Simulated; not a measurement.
# Density of states of NaH

NaH in the cubic space group Fm3̄m, with a = 4.880 Å. Computed with LDA (a plane-wave cutoff of 420 eV and 14 × 14 × 14 k-points); the density of states was taken on 24 × 24 × 24 k-points. Zero is the top of the valence band. Much of the empty weight without a curve is what the projection leaves unassigned; the run counts them as Na 3p, though other empty shells have a part in them.

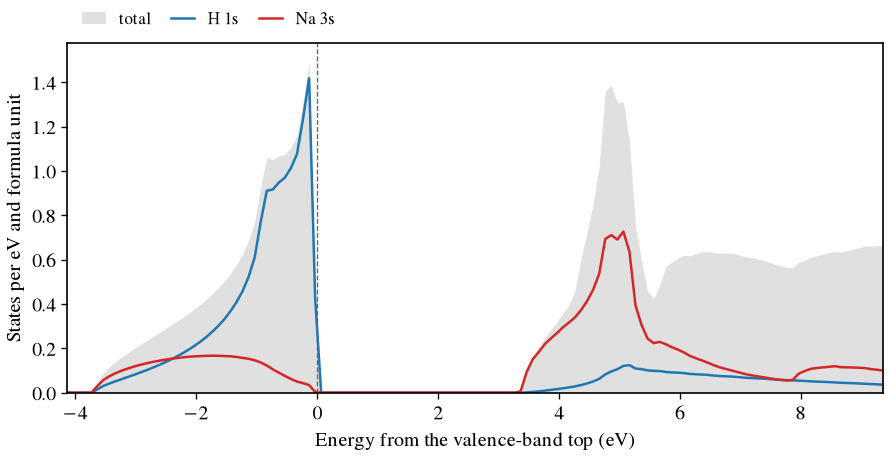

**How wide is the gap?** About 3.4 eV.

**What are the highest filled states made of?** Nearly all H 1s (91 %), counted over the uppermost 1 eV.

**Where in the plot is the highest peak of filled states, and what makes it?** Near −0.1 eV; nearly all H 1s (94 %).

LDA as a rule gives too small a gap.

The run (SCF, bands and DOS, LDA, NaH, 2 atoms, k-mesh 14×14×14, cutoff 420 eV, dense mesh 24×24×24) took 2.7 s on 4 threads of Intel Xeon Platinum 8488C (Sapphire Rapids), shared host.
